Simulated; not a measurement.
## GdSnGe: single-point calculation (part 1 of 2)

GdSnGe (6 atoms in the cell), computed with DFT PBEsol, scalar-relativistic, plane waves, PAW, spin-polarised.

The structure derives from a Materials Project entry. Figures and captions count atoms from 1; the log counts them from 0 in places.

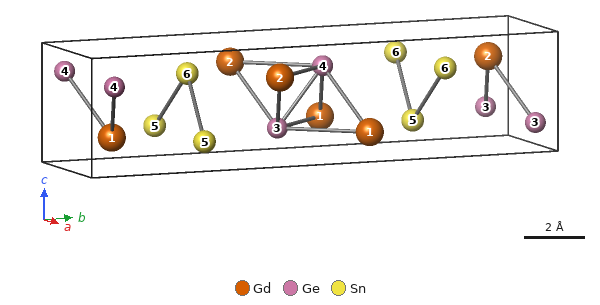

Fig. 1: The input geometry (ball-and-stick view of the cell 2 times as large as that of the calculation, set on its symmetry axes, seen slightly off an axis; atoms are numbered from 1 in the order of the input). An atom can appear more than once, as a periodic image.

## The input
```yaml
crystal:
  lattice:
    - [2.13950247, -8.52479283, 0.0]
    - [2.13950247, 8.52479283, 0.0]
    - [0.0, 0.0, 4.05466859]
  atoms:
    - { symbol: Gd, position: [0.40373916, 0.59626084, 0.25], spin: 7.0 }
    - { symbol: Gd, position: [0.59626084, 0.40373916, 0.75], spin: 7.0 }
    - { symbol: Ge, position: [0.04849225, 0.95150775, 0.25] }
    - { symbol: Ge, position: [0.95150775, 0.04849225, 0.75] }
    - { symbol: Sn, position: [0.75831508, 0.24168492, 0.25] }
    - { symbol: Sn, position: [0.24168492, 0.75831508, 0.75] }
basis:
  ecutwfc: 420
kpoints:
  mp_grid: { grid: [4, 4, 4] }
hamiltonian:
  xc: pbesol
scf:
  occupations: { method: gaussian, width: 0.1 }
  lower_state_search: "off"
output:
  forces: true
  stress: true
  eigenvalues: true
  populations: true
  hubbard: { sites: [{ species: Gd, l: f }] }
magnetization:
  spin_polarized: true
```

Command:
```bash
dft run input.yaml --threads 8 --pin off --max-ram 14336MiB --backend cpu --events-out ev --progress --plain --runs-dir out
```

## Output
```
basis.fft_grid_basis auto: the FFT boxes are laid along the combinations [[1, 1, 0], [0, 1, 0], [0, 0, 1]] of the cell's own vectors, 4.279, 8.789 and 4.055 Å long. The dense box has 30×60×30 points. Along the cell's own vectors, as sized, it would have 60×60×30, 2.00 times as many. Of the 8 symmetry operations that the crystal satisfies within crystal.symmetry.tolerance (time reversal apart; of a slab, those that keep its plane) the dense box along the cell's own vectors carries 8, and the one as laid loses 4 of those. basis.fft_grid_basis: typed keeps the cell's own vectors: state it where this run's energies or levels are differenced outside the engine with another run's, or held beside a run that keeps those vectors.
Gd: projections on atomic orbitals take those of the free atom [Kr 4d10] 4f7 5s2 5p6 5d1 6s2, of charge +0.00 (hamiltonian.pseudopotentials.projection_atoms); the dataset's partial waves leave at most 2.5e-4 of an orbital's norm unspanned inside its sphere
Engine: dft, aarch64-unknown-linux-gnu
Pseudopotentials: kind: paw
Pseudopotential: Gd, paw, valence charge 18, recommended cutoff 420 eV (normal), Gd.paw
Pseudopotential: Ge, paw, valence charge 14, recommended cutoff 420 eV (normal), Ge.paw
Pseudopotential: Sn, paw, valence charge 14, recommended cutoff 420 eV (normal), Sn.paw
Functional definition: PBEsol
  exchange = pbesol_x
  correlation = pbesol_c
Crystal: 6 atoms, lattice volume = 147.905 Å³
Basis set: ecut = 420 eV, 2887 PW (Γ), FFT grids on a1+a2, a2, a3, exchange–correlation on 60×120×60 points (8 copies of the dense FFT grid, shifted against one another)
Bands: 64, of which v1, the nominal top of the filled ones, is band 46 counted from 1 (45 counted from 0)
Symmetry: 8 space group operations
Space group: Cmcm (ITA 63), of the structure as read, at distance tolerance 5.3e-5 Å
Magnetic group: BNS 63.457 (UNI 555), of the structure as read, at distance tolerance 5.3e-5 Å
k-points: 21 of 64
Non-local potential: Gd, projectors of the file, l = 0: 3, l = 1: 2, l = 2: 2, l = 3: 3
Non-local potential: Ge, projectors of the file, l = 0: 2, l = 1: 2, l = 2: 3, l = 3: 1
Non-local potential: Sn, projectors of the file, l = 0: 2, l = 1: 2, l = 2: 2, l = 3: 2
PAW form: soft (Blöchl's): semilocal exchange-correlation on the pseudo side does not see the compensation charge
PAW frozen core: Gd, regenerated for the run's functional, and the local potential with it (the file was generated under x = pbe(κ = 0.804, μ = 0.2195149727645171), c = pbe(β = 0.06672455060314922))
PAW frozen core: Ge, regenerated for the run's functional, and the local potential with it (the file was generated under x = pbe(κ = 0.804, μ = 0.2195149727645171), c = pbe(β = 0.06672455060314922))
PAW frozen core: Sn, regenerated for the run's functional, and the local potential with it (the file was generated under x = pbe(κ = 0.804, μ = 0.2195149727645171), c = pbe(β = 0.06672455060314922))
PAW one-centre angular grid: Gd, 590 points (default); XC on 64 Gauss nodes
PAW one-centre angular grid: Ge, 590 points (default); XC on 64 Gauss nodes
PAW one-centre angular grid: Sn, 590 points (default); XC on 64 Gauss nodes
Initial density: superposition of atomic densities (chi_scale 0.1, normalization cell, long waves kept (reshape's long-wave potential 0.10 eV rms))
Starting moments: Σ|m| = 14 μB on 2 of 6 sites
Initial wavefunctions: pseudopotential atomic-orbital guess
Functional: x = pbesol(κ = 0.804, μ = 0.12345679012345678), c = pbesol(β = 0.046)
SCF iter   1: F=—  HF=-38863.488279 eV  |F-HF|=—  |Δ(HF+E_count)|=         —  Δρ=1.60e-1 (↑1.60e-1 ↓1.10e-1)  dr2=2.79e1  dr2_m=2.35e1  M=13.510 μB ∫|m|=13.664 μB  β_m=0.83  ethr=3.10e-3  ⟨swp⟩=6.1  Hψ=9505  notcnv=0  defer=6
Mixer restart at iter 1: flushing history
preconditioner: auto → Kerker (q_TF=auto, 2.521 Å⁻¹)  [metal: Δε(μ)=0.009 eV  Ē_g=15.590 eV  σ=0.100 eV  W_gap=0.05  n_scr=44 (ndim 8)  ℏωp=28.6 eV  f_vac=0.000  D(μ)=28.99/eV (n_scr^D=530)]
spin=Collinear: Kerker preconditioning applied to the charge; magnetization (m = ρ↑ − ρ↓) channel mixes plain (no charge-response kernel on spin).
SCF iter   2: F=—  HF=-38862.848961 eV  |F-HF|=—  |Δ(HF+E_count)|=   6.39e-1  Δρ=1.13e-1 (↑5.41e-2 ↓1.13e-1)  dr2=8.80e0  dr2_m=9.09e0  M=14.466 μB ∫|m|=14.752 μB  β_m=0.46  ethr=3.10e-3  ⟨swp⟩=3.7  Hψ=5980  notcnv=0  defer=210
Mixer restart at iter 2: flushing history
SCF iter   3: F=—  HF=-38861.031276 eV  |F-HF|=—  |Δ(HF+E_count)|=    1.82e0  Δρ=6.86e-2 (↑3.11e-2 ↓6.86e-2)  dr2=6.08e0  dr2_m=3.11e0  M=14.310 μB ∫|m|=14.602 μB  β_m=0.98  ethr=3.10e-3  ⟨swp⟩=2.5  Hψ=4201  notcnv=0  defer=212
Mixer restart at iter 3: flushing history
SCF iter   4: F=—  HF=-38861.205389 eV  |F-HF|=—  |Δ(HF+E_count)|=   1.74e-1  Δρ=1.19e-2 (↑1.07e-2 ↓1.19e-2)  dr2=4.34e0  dr2_m=2.30e-2  M=13.825 μB ∫|m|=14.088 μB  β_m=0.30  ethr=3.10e-3  ⟨swp⟩=2.5  Hψ=4443  notcnv=0  defer=212
SCF iter   5: F=—  HF=-38864.108973 eV  |F-HF|=—  |Δ(HF+E_count)|=    2.90e0  Δρ=1.71e-2 (↑8.89e-3 ↓1.71e-2)  dr2=2.36e0  dr2_m=4.09e-2  M=14.104 μB ∫|m|=14.406 μB  β_m=1.00  ethr=3.10e-3  ⟨swp⟩=2.0  Hψ=3409  notcnv=0  defer=208
SCF iter   6: F=—  HF=-38865.067474 eV  |F-HF|=—  |Δ(HF+E_count)|=   9.59e-1  Δρ=3.21e-3 (↑3.21e-3 ↓3.06e-3)  dr2=2.07e-1  dr2_m=7.81e-4  M=13.962 μB ∫|m|=14.293 μB  β_m=0.30  ethr=2.57e-3  ⟨swp⟩=3.1  Hψ=4222  notcnv=0  defer=210
SCF iter   7: F=—  HF=-38865.873454 eV  |F-HF|=—  |Δ(HF+E_count)|=   8.06e-1  Δρ=3.65e-3 (↑3.65e-3 ↓2.65e-3)  dr2=4.60e-2  dr2_m=5.52e-3  M=13.951 μB ∫|m|=14.298 μB  β_m=1.00  ethr=2.25e-4  ⟨swp⟩=2.2  Hψ=5511  notcnv=0  defer=279
SCF iter   8: F=—  HF=-38866.234128 eV  |F-HF|=—  |Δ(HF+E_count)|=   3.61e-1  Δρ=1.23e-3 (↑1.12e-3 ↓1.23e-3)  dr2=4.98e-3  dr2_m=1.76e-4  M=13.940 μB ∫|m|=14.283 μB  β_m=0.30  ethr=5.00e-5  ⟨swp⟩=2.0  Hψ=4471  notcnv=0  defer=279
SCF iter   9: F=—  HF=-38866.439463 eV  |F-HF|=—  |Δ(HF+E_count)|=   2.05e-1  Δρ=1.80e-3 (↑5.19e-4 ↓1.80e-3)  dr2=8.57e-3  dr2_m=9.51e-4  M=13.925 μB ∫|m|=14.257 μB  β_m=0.30  ethr=5.41e-6  ⟨swp⟩=2.0  Hψ=4597  notcnv=0  defer=279
SCF iter  10: F=—  HF=-38866.543925 eV  |F-HF|=—  |Δ(HF+E_count)|=   1.04e-1  Δρ=6.43e-4 (↑6.43e-4 ↓6.34e-4)  dr2=1.11e-3  dr2_m=3.91e-4  M=13.938 μB ∫|m|=14.274 μB  β_m=1.00  ethr=5.41e-6  ⟨swp⟩=2.1  Hψ=4499  notcnv=0  defer=278
SCF iter  11: F=—  HF=-38866.596292 eV  |F-HF|=—  |Δ(HF+E_count)|=   5.24e-2  Δρ=8.75e-4 (↑2.25e-4 ↓8.75e-4)  dr2=8.54e-4  dr2_m=3.40e-4  M=13.950 μB ∫|m|=14.291 μB  β_m=1.00  ethr=1.21e-6  ⟨swp⟩=2.0  Hψ=4668  notcnv=0  defer=278
SCF iter  12: F=—  HF=-38866.619511 eV  |F-HF|=—  |Δ(HF+E_count)|=   2.32e-2  Δρ=3.70e-4 (↑2.23e-4 ↓3.70e-4)  dr2=5.76e-4  dr2_m=9.56e-6  M=13.953 μB ∫|m|=14.295 μB  β_m=1.00  ethr=9.28e-7  ⟨swp⟩=2.0  Hψ=4108  notcnv=0  defer=278
SCF iter  13: F=—  HF=-38866.632880 eV  |F-HF|=—  |Δ(HF+E_count)|=   1.34e-2  Δρ=2.15e-4 (↑2.15e-4 ↓2.02e-4)  dr2=2.68e-4  dr2_m=1.37e-6  M=13.953 μB ∫|m|=14.296 μB  β_m=0.30  ethr=6.26e-7  ⟨swp⟩=2.0  Hψ=4118  notcnv=0  defer=278
Mixer restart at iter 13: flushing history
spin-set hold released at iteration 13 (site moments contracting): the magnetisation degrees of freedom join the quasi-Newton model from the next iteration; the mixer history was flushed
SCF iter  14: F=—  HF=-38866.639859 eV  |F-HF|=—  |Δ(HF+E_count)|=   6.98e-3  Δρ=1.81e-4 (↑1.67e-4 ↓1.81e-4)  dr2=1.96e-4  dr2_m=2.43e-6  M=13.954 μB ∫|m|=14.297 μB  β_m=0.65  ethr=2.91e-7  ⟨swp⟩=2.0  Hψ=4068  notcnv=0  defer=278
SCF iter  15: F=—  HF=-38866.646895 eV  |F-HF|=—  |Δ(HF+E_count)|=   7.04e-3  Δρ=1.69e-4 (↑1.05e-4 ↓1.69e-4)  dr2=1.38e-4  dr2_m=2.90e-6  M=13.958 μB ∫|m|=14.301 μB  β_m=0.68  ethr=2.13e-7  ⟨swp⟩=2.0  Hψ=4650  notcnv=0  defer=278
SCF iter  16: F=—  HF=-38866.646890 eV  |F-HF|=—  |Δ(HF+E_count)|=   5.13e-6  Δρ=1.34e-4 (↑3.35e-5 ↓1.34e-4)  dr2=2.91e-5  dr2_m=3.98e-6  M=13.956 μB ∫|m|=14.297 μB  β_m=0.54  ethr=1.50e-7  ⟨swp⟩=2.0  Hψ=4341  notcnv=0  defer=278
SCF iter  17: F=—  HF=-38866.646872 eV  |F-HF|=—  |Δ(HF+E_count)|=   1.80e-5  Δρ=3.03e-5 (↑3.03e-5 ↓2.15e-5)  dr2=6.26e-6  dr2_m=2.75e-7  M=13.957 μB ∫|m|=14.299 μB  β_m=0.59  ethr=3.17e-8  ⟨swp⟩=2.0  Hψ=3928  notcnv=0  defer=278
SCF iter  18: F=—  HF=-38866.646872 eV  |F-HF|=—  |Δ(HF+E_count)|=   2.49e-7  Δρ=2.14e-5 (↑8.44e-6 ↓2.14e-5)  dr2=5.87e-7  dr2_m=2.24e-7  M=13.957 μB ∫|m|=14.299 μB  β_m=0.80  ethr=6.81e-9  ⟨swp⟩=2.0  Hψ=4219  notcnv=0  defer=278
SCF iter  19: F=—  HF=-38866.646872 eV  |F-HF|=—  |Δ(HF+E_count)|=   5.41e-7  Δρ=6.09e-6 (↑4.07e-6 ↓6.09e-6)  dr2=1.42e-7  dr2_m=6.06e-9  M=13.957 μB ∫|m|=14.299 μB  β_m=0.66  ethr=6.39e-10  ⟨swp⟩=2.0  Hψ=4061  notcnv=0  defer=278
SCF iter  20: F=-38866.646872 eV  HF=-38866.646872 eV  |F-HF|=3.43e-9  |Δ(HF+E_count)|=   1.20e-7  Δρ=1.24e-6 (↑1.24e-6 ↓1.05e-6)  dr2=1.19e-8  dr2_m=6.67e-10  M=13.957 μB ∫|m|=14.299 μB  ethr=1.09e-10  ⟨swp⟩=12.1  Hψ=12766  notcnv=0
SCF 1 converged in 20 iterations: F = -38866.646872 eV  dr2 = 1.19e-8
  greatest PAW one-centre occupation: 0.998 electrons in one spin orbital (limit 2), on the Ge atom at site 3 (counted from 0), in its partial waves of l = 2
```

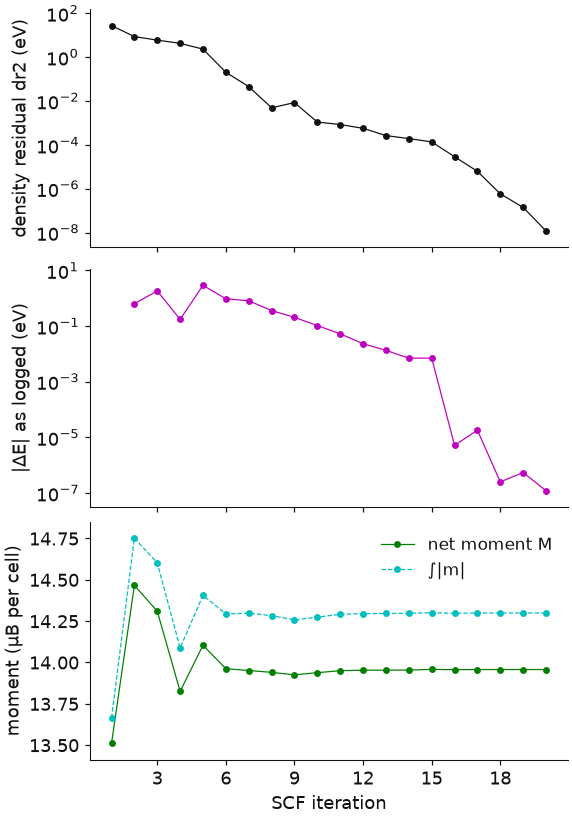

Fig. 2: Convergence of the self-consistent field: density residual dr2, size of the energy change and magnetic moment against the SCF iteration. The residual falls almost steadily, with no more than small rises. The net moment goes from 13.5 to 14.0 μB per cell.

```
SCF converged after 20 iterations
Magnetization: 13.9567 μB (52.9784 up, 39.0216 down)
Absolute magnetization: 14.2974 μB (∫|ρ↑−ρ↓|, with the PAW one-centre terms)
Spin contamination: 0.0952 ħ² per cell (⟨S²⟩ above its minimum at these occupations)
Per-site moments (μB) at R_I (Å): [(6.961157448908256, 1.2613909385958189), (6.9611574489082555, 1.2613909385958189), (-0.03393860801429373, 1.0791663194786667), (-0.03393860801429321, 1.0791663194786667), (-0.02228570229395945, 1.2214422832620153), (-0.02228570229395897, 1.2214422832620153)]
Free energy (F): -38866.646872 eV
Harris-Foulkes:  -38866.646872 eV  (|F-HF|=3.43e-9)
Internal energy: -38866.637094 eV  (E = F + TS)
E sigma→0 (E₀):  -38866.641983 eV
Entropy (-TS):   -0.009778 eV (-1.630 meV/atom)
Fermi energy:    11.939392 eV
```

The PBEsol single point behind this (6 atoms in its input) took 9.4 s on 8 threads of Arm Neoverse V1, with a peak memory of 0.93 GiB. The host was shared with other jobs. The program was a development build.
